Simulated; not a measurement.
# AlAs: what the settings do to the optical spectrum

How far do the settings move the optical read-outs of AlAs?

Main program and level: unnamed code; DFT, PBE, plane-wave PAW, default files, scalar-relativistic, independent-particle optical response without local fields.

## (1) Starting point

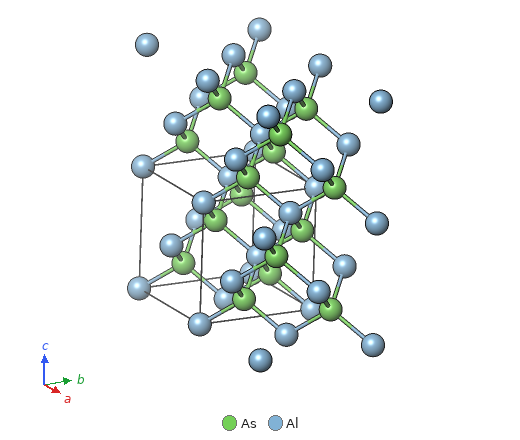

The cell as given, slightly off an axis (arsenic green, aluminium light blue). 2×1×2 cells are drawn. This picture shows the conventional cell, with its axes. Bonds to atoms that aren't drawn are left out. Some periodic images of atoms are drawn too.

## (2) Spectrum

The spectrum is a sum over vertical transitions between filled and empty bands at the fixed density, so many empty bands are needed.

input.yaml reads:

```yaml
crystal:
  lattice:
    - [0.0, 2.8304, 2.8304]
    - [2.8304, 0.0, 2.8304]
    - [2.8304, 2.8304, 0.0]
  atoms:
    - { symbol: As, position: [0.75, 0.75, 0.75] }
    - { symbol: Al, position: [0.0, 0.0, 0.0] }
kpoints:
  mp_grid: { grid: [7, 7, 7] }
scf:
  occupations: { method: fixed }
hamiltonian:
  xc: pbe
  pseudopotentials: { kind: paw }
output:
  optics:
    e_range: [0, 22]
    de: 0.05
    sigma: 0.2
    nscf_kmesh: { grid: [12, 12, 12] }
    bands: { spectra_wanted_up_to: 22 }
```

Started as:

```
$ dft run input.yaml --threads 4 --pin off --max-ram 8192MiB --backend cpu --events-out ev --progress --plain --runs-dir out
```

Numbers of over 12 decimals in the logs are rounded to 6 here.

The log of the run:

```text
[...]
Crystal: 2 atoms, lattice volume = 45.350 Å³
Basis set: ecut = 420 eV, 893 PW (Γ)
Bands: 13, of which v1, the nominal top of the filled ones, is band 9 counted from 1 (8 counted from 0)
[...]
Space group: F-43m (ITA 216), of the structure as read, at distance tolerance 3.6e-5 Å
k-points: 20 of 343 (time reversal used)
[...]
preconditioner: auto → none  [insulator: Δε(μ)=1.530 eV  Ē_g=9.902 eV  n_scr=14 (ndim 8)  ℏωp=15.6 eV  f_vac=0.006  ε∞_Penn≈3.5]
[...]
SCF 1 converged in 7 iterations: F = -5394.598939 eV  dr2 = 9.16e-12
[...]
SCF converged after 7 iterations
Free energy (F): -5394.598939 eV
[...]
Fermi energy:    6.368549 eV
[...]
(head of the table of spectra)
# eps_inf(xx yy zz) = 9.878396 9.878396 9.878396
# eps_inf_bands = all
# eps_inf_summed_bands(xx yy zz) = 9.856529 9.856529 9.856529
# eps_inf_completed(xx yy zz) = 9.878396 9.878396 9.878396
# k_sum = mesh_cells
# eps2_relative_error = 0.0006
# eps_inf_relative_error = 0.0037
# f_sum_n_eff(xx yy zz) = 8.672701 8.672701 8.672701 of n_electrons = 18.000000
# f_sum_n_eff_momentum_only(xx yy zz) = 8.204374 8.204374 8.204374
# n_bands = 35
# n_bands_set_by = photon_energy
# valid_up_to_ev = 32.194743
# evaluated_top_ev = 72.300000
# all_electron_strengths = true
# band_completion = completed
# lanczos_steps = 6
# wanted_up_to_ev = 22.000000
# change_inside_cells = 0.0000 (estimated)
```

Run time: 6 s. Hardware: 4 threads of Intel Xeon Platinum 8375C at 2.90GHz (Ice Lake), shared host; peak memory 0.67 GiB.

Numbers from this step:

| Item | Value |
| --- | --- |
| electronic dielectric constant ε∞, mean over x, y and z (by symmetry where fewer were run) | 9.878 |
| absorption onset, first axis (α over 10⁴ cm⁻¹, or the direct gap if that lies higher) | 2.124 eV |
| main peak of Im epsilon, first axis | 4.237 eV |
| centre of weight of the strongest loss peak in the window | 16.23 eV |
| photocurrent from vertical transitions in a film 500 nm thick on a perfect mirror (two passes), AM1.5G, no front reflection, all carriers collected | 11.80 mA/cm² |
| least direct gap on the mesh | 2.054 eV |
| bands summed | 35 |
| spectra valid up to | 32.19 eV |
| program's estimate of the k-sum error in Im epsilon | 0.06 % |
| electrons in the f-sum | 8.673 |

The Im ε, any direction has structure finer than the step of the table below, so its rows give means over 2 eV, whole bins alone (the curve runs from 0 to 22 eV). Peaks (eV: height): 4.2: 36.3.

The Im ε, any direction by photon energy; means over each step:

```
photon energy (eV)  Im ε, any direction
                 2                0.764
                 4                 18.5
                 6                 8.79
                 8                 2.80
                10                 1.15
                12                0.459
                14                0.307
                16                0.219
                18                0.162
                20                0.105
```

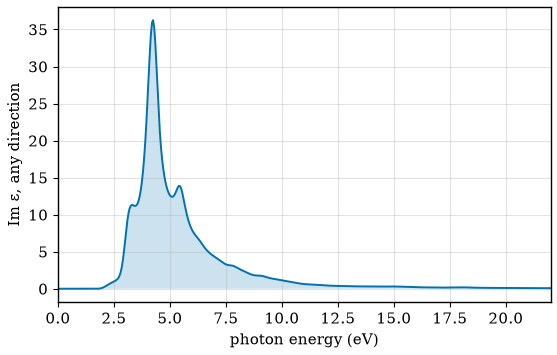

Im ε, any direction against photon energy.

## (3) Sum at the mesh points, 11×11×11

Without k·p interpolation the sum runs over the mesh points alone, as most programs do it; it is cheaper and noisier.

input.yaml, as its differences from that of step 2:

```diff
@@ -20,3 +20,4 @@
     sigma: 0.2
-    nscf_kmesh: { grid: [12, 12, 12] }
+    nscf_kmesh: { grid: [11, 11, 11] }
+    kdotp_interpolation: "off"
     bands: { spectra_wanted_up_to: 22 }
```

The log of the run:

```text
[...]
Crystal: 2 atoms, lattice volume = 45.350 Å³
Basis set: ecut = 420 eV, 893 PW (Γ)
Bands: 13, of which v1, the nominal top of the filled ones, is band 9 counted from 1 (8 counted from 0)
[...]
k-points: 20 of 343 (time reversal used)
[...]
SCF 1 converged in 7 iterations: F = -5394.598939 eV  dr2 = 9.16e-12
[...]
SCF converged after 7 iterations
Free energy (F): -5394.598939 eV
[...]
Fermi energy:    6.368549 eV
[...]
(head of the table of spectra)
# eps_inf(xx yy zz) = 9.959145 9.959145 9.959145
# eps_inf_bands = all
# eps_inf_summed_bands(xx yy zz) = 9.937283 9.937283 9.937283
# eps_inf_completed(xx yy zz) = 9.959145 9.959145 9.959145
# k_sum = mesh_points (output.optics.kdotp_interpolation: off)
# eps_inf_relative_error = 0.0137
# f_sum_n_eff(xx yy zz) = 8.673740 8.673740 8.673740 of n_electrons = 18.000000
# f_sum_n_eff_momentum_only(xx yy zz) = 8.215247 8.215247 8.215247
# n_bands = 35
# n_bands_set_by = photon_energy
# valid_up_to_ev = 32.777452
# evaluated_top_ev = 71.900000
# all_electron_strengths = true
# band_completion = completed
# lanczos_steps = 6
# wanted_up_to_ev = 22.000000
```

Elapsed: 2.7 s, on 4 threads; peak memory 0.45 GiB.

This step gave:

* electronic dielectric constant ε∞, mean over x, y and z (by symmetry where fewer were run): 9.959
* centre of weight of the strongest loss peak in the window: 16.24 eV
* spectra valid up to: 32.78 eV
* electrons in the f-sum: 8.674

The sum runs over mesh points 0.17 Å⁻¹ apart with no interpolation, so peaks are partly noise of the mesh and static values carry its error.

The Im ε has structure finer than the step of the table below, so its rows give means over 2 eV, whole bins alone (the curve runs from 0 to 22 eV). Peaks (eV: height): base run 4.2: 36.3; sum at the mesh points, 11×11×11 4.2: 34.7, 5.0: 18.7.

The runs together. The Im ε by photon energy; means over each step:

```
photon energy (eV)  base run  sum at the mesh points, 11×11×11
                 2     0.764                              1.16
                 4      18.5                              18.0
                 6      8.79                              8.89
                 8      2.80                              2.87
                10      1.15                              1.15
                12     0.459                             0.466
                14     0.307                             0.311
                16     0.219                             0.215
                18     0.162                             0.158
                20     0.105                             0.107
```

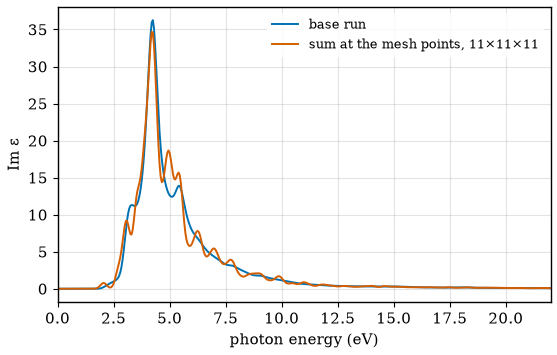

Im ε, plotted against photon energy.

ε∞ goes from 9.88 to 9.96, the least direct gap stays at 2.05 eV and the centre of weight of the strongest loss peak stays at 16.2 eV, in 44 % of the base run's time.

## (4) Norm-conserving files

Against step 2, at the same geometry, the potentials and the cutoff change.

Another family of potentials for the same physics.

This step: DFT, PBE, plane waves, norm-conserving files, scalar-relativistic, independent-particle optical response without local fields.

input.yaml, the sections that differ from step 3:

```yaml
hamiltonian:
  xc: pbe
  pseudopotentials: { kind: nc }
output:
  optics:
    e_range: [0, 22]
    de: 0.05
    sigma: 0.2
    nscf_kmesh: { grid: [12, 12, 12] }
    bands: { spectra_wanted_up_to: 22 }
# crystal, kpoints, scf: as in step 3
```

The cutoff isn't typed and follows the default for these files.

The log of the run:

```text
[...]
Crystal: 2 atoms, lattice volume = 45.350 Å³
Basis set: ecut = 1142.878222 eV, 3943 PW (Γ)
Bands: 13, of which v1, the nominal top of the filled ones, is band 9 counted from 1 (8 counted from 0)
[...]
k-points: 20 of 343 (time reversal used)
[...]
SCF 1 converged in 7 iterations: F = -3054.473406 eV  dr2 = 4.69e-10
[...]
SCF converged after 7 iterations
Free energy (F): -3054.473406 eV
[...]
Fermi energy:    6.499169 eV
[...]
(head of the table of spectra)
# eps_inf(xx yy zz) = 9.858350 9.858350 9.858350
# eps_inf_bands = all
# eps_inf_summed_bands(xx yy zz) = 9.821356 9.821356 9.821356
# eps_inf_completed(xx yy zz) = 9.858350 9.858350 9.858350
# k_sum = mesh_cells
# eps2_relative_error = 0.0007
# eps_inf_relative_error = 0.0037
# f_sum_n_eff(xx yy zz) = 9.463756 9.463756 9.463756 of n_electrons = 18.000000
# f_sum_n_eff_momentum_only(xx yy zz) = 8.300148 8.300148 8.300148
# n_bands = 35
# n_bands_set_by = photon_energy
# valid_up_to_ev = 32.136784
# evaluated_top_ev = 72.400000
# band_completion = completed
# lanczos_steps = 9
# wanted_up_to_ev = 22.000000
# change_inside_cells = 0.0001 (estimated)
```

Run time: 15 s. Hardware: 4 threads; peak memory 0.93 GiB.

Numbers from this step:

```
electronic dielectric constant ε∞, mean over x, y and z (by symmetry where fewer were run)                                                          : 9.858
absorption onset, first axis (α over 10⁴ cm⁻¹, or the direct gap if that lies higher)                                                               : 2.114 eV
main peak of Im epsilon, first axis                                                                                                                 : 4.236 eV
centre of weight of the strongest loss peak in the window                                                                                           : 15.98 eV
photocurrent from vertical transitions in a film 500 nm thick on a perfect mirror (two passes), AM1.5G, no front reflection, all carriers collected : 11.99 mA/cm²
least direct gap on the mesh                                                                                                                        : 2.044 eV
spectra valid up to                                                                                                                                 : 32.14 eV
program's estimate of the k-sum error in Im epsilon                                                                                                 : 0.07 %
electrons in the f-sum                                                                                                                              : 9.464
```

The Im ε has structure finer than the step of the table below, so its rows give means over 2 eV, whole bins alone (the curve runs from 0 to 22 eV). Peaks (eV: height): base run 4.2: 36.3; norm-conserving files 4.2: 36.1.

The runs together. The Im ε by photon energy; means over each step:

```
photon energy (eV)  base run  norm-conserving files
                 2     0.764                  0.786
                 4      18.5                   18.4
                 6      8.79                   8.71
                 8      2.80                   2.76
                10      1.15                   1.13
                12     0.459                  0.448
                14     0.307                  0.300
                16     0.219                  0.212
                18     0.162                  0.152
                20     0.105                 0.0963
```

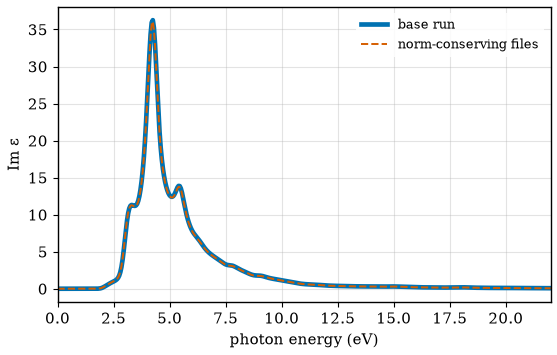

Im ε against photon energy.

ε∞ goes from 9.88 to 9.86, the least direct gap goes from 2.05 to 2.04 eV, the onset goes from 2.12 to 2.11 eV and the main peak stays at 4.24 eV, at 2.5 times the base run's time.

## (5) The ladder

Times are for 4 threads of Intel Xeon Platinum 8375C at 2.90GHz (Ice Lake), shared host. Results by setting:

```
no.                                                 run  electronic dielectric constant ε∞, mean over x, y and z (by symmetry where fewer were run)  centre of weight of the strongest loss peak in the window (eV)  least direct gap on the mesh (eV)   time  memory (GiB)
  1                                            spectrum                                                                                       9.878                                                           16.23                              2.054    6 s          0.67
  2  sum at the mesh points, 11×11×11 (k not converged)                                                                                       9.959                                                           16.24                              2.054  2.7 s          0.45
  3                               norm-conserving files                                                                                       9.858                                                           15.98                              2.044   15 s          0.93
```

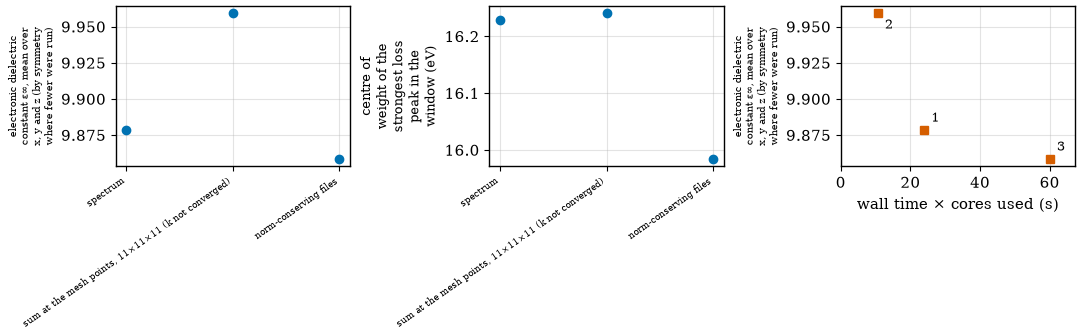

The series as plots; the last panel sets the first result against cost, with the runs numbered as in the table.

## (6) Summary of results

```json
{
  "electronic dielectric constant ε∞, mean over x, y and z (by symmetry where fewer were run) (independent particles)": "9.88",
  "absorption onset, first axis (α over 10⁴ cm⁻¹, or the direct gap if that lies higher)": "2.12 eV",
  "main peak of Im epsilon, first axis": "4.24 eV",
  "centre of weight of the strongest loss peak in the window, first axis": "16.2 eV",
  "photocurrent from vertical transitions in a film 500 nm thick on a perfect mirror (two passes), AM1.5G, no front reflection, all carriers collected": "11.8 mA/cm²"
}
```

ε∞ changes by under 1 % in “sum at the mesh points, 11×11×11” and “norm-conserving files”. The absorption coefficient passes 10⁴ cm⁻¹ at 2.12 eV, inside the visible range. Excitons and phonon-assisted transitions are missing, and so are local fields; PBE gaps are as a rule too small, which pulls the onset down and ε∞ up. In the base run ε includes the program's bounded estimate of what the bands above those summed add.

[Logs are printed without paths, hosts, clocks, repeated set-up lines and the standing remarks that a program may print on its own settings, such as how far it seeks lower states.]

[Hosts, paths, dates, database ids (printed as entryN), source tags and the programs' standing remarks are cut or masked in the printed files.]
